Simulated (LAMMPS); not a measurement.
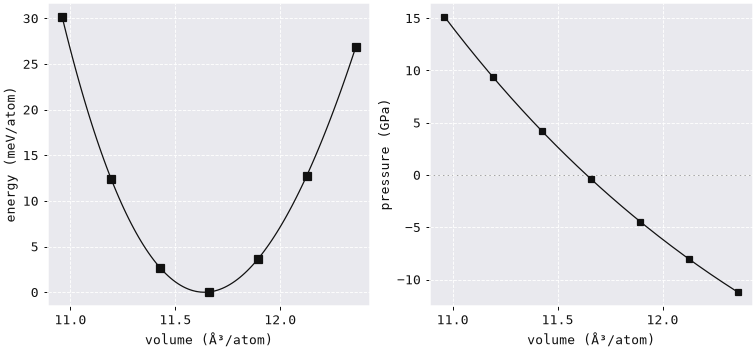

Plotted: energy and pressure against volume for FeCo, space group Pm-3m (No. 221).

The given structure:
```yaml
crystal:
  lattice:
    - [2.85700, 0.00000, 0.00000]
    - [0.00000, 2.85700, 0.00000]
    - [0.00000, 0.00000, 2.85700]
  atoms:
    - { symbol: Co, position: [0.00000, 0.00000, 0.00000] }
    - { symbol: Fe, position: [0.50000, 0.50000, 0.50000] }
```

Calculation (LAMMPS 22 Jul 2025 update 4): interatomic potential or force field; energies at scaled volumes of the given cell, shape and fractions fixed unless a setting frees them, counted from the fit's minimum, third-order Birch-Murnaghan fit.

method 2NN MEAM; potentials MoCoNiVFeAlCr_2nn.meam.

Question: What equilibrium volume and bulk modulus follow from the curve?

Answer: A third-order Birch–Murnaghan fit gives V0 = 11.64 Å³/atom, B0 = 217 GPa and B′ = 5.0.

Question: How does the pressure vary with volume?

Answer: It falls from 15.15 GPa at volume 10.96 Å³/atom to −11.21 GPa at 12.36 Å³/atom, and changes sign near 11.64 Å³/atom.

The computed values:

```
volume (Å³/atom)  energy (meV/atom)  pressure (GPa)
           10.96              30.19           15.15
           11.19              12.45            9.33
           11.43               2.70            4.17
           11.66               0.03           -0.40
           11.89               3.62           -4.45
           12.13              12.76           -8.04
           12.36              26.82          -11.21
```

A run of the LAMMPS calculation behind this needed 0.2 s of wall time on one thread of AMD EPYC 9R45 (Zen 5). The command was `lmp -in in.lammps -log none -nocite`. The host was shared with other jobs.
